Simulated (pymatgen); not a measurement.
# Replacing Pb by Ge in Pb₂Au: what the powder lines tell

Pb₂Au (space group Ibam, No. 72), a = 7.421 Å, b = 7.432 Å and c = 5.715 Å (computed by DFT). Kinematic patterns for Cu Kα₁ radiation (1.5406 Å), with 10 %, 30 % and 40 % of the Pb atoms replaced at random by Ge. Each pattern is scaled to its strongest line.

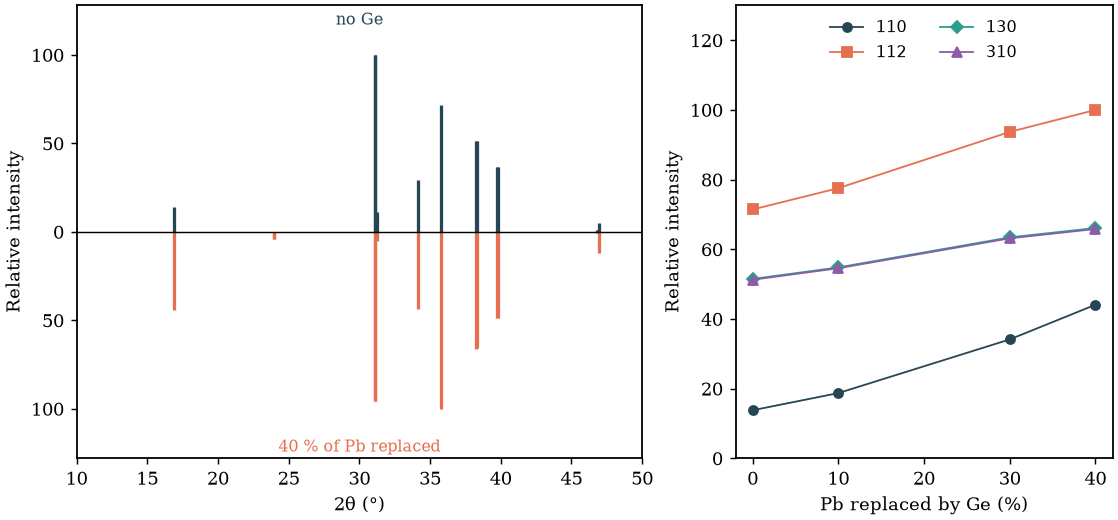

(110) at 16.87° changes most, from 14 % of the strongest line to 44 %. Ge has 32 electrons, Pb 82, so the site scatters X-rays less strongly, and lines in which it adds to or cancels the other atoms grow or fade. The cell was kept fixed, so the lines stay where they are; in a real solid solution the lattice constants would change too and shift them. Whether Pb₂Au takes this structure at room conditions isn't tested here.

Wall times of the underlying runs (pymatgen, X-ray powder pattern, Pb2Au): 4 runs, 2.5 to 3.3 s each, on 1 thread of AMD EPYC 7R43 (Zen 3), shared host.
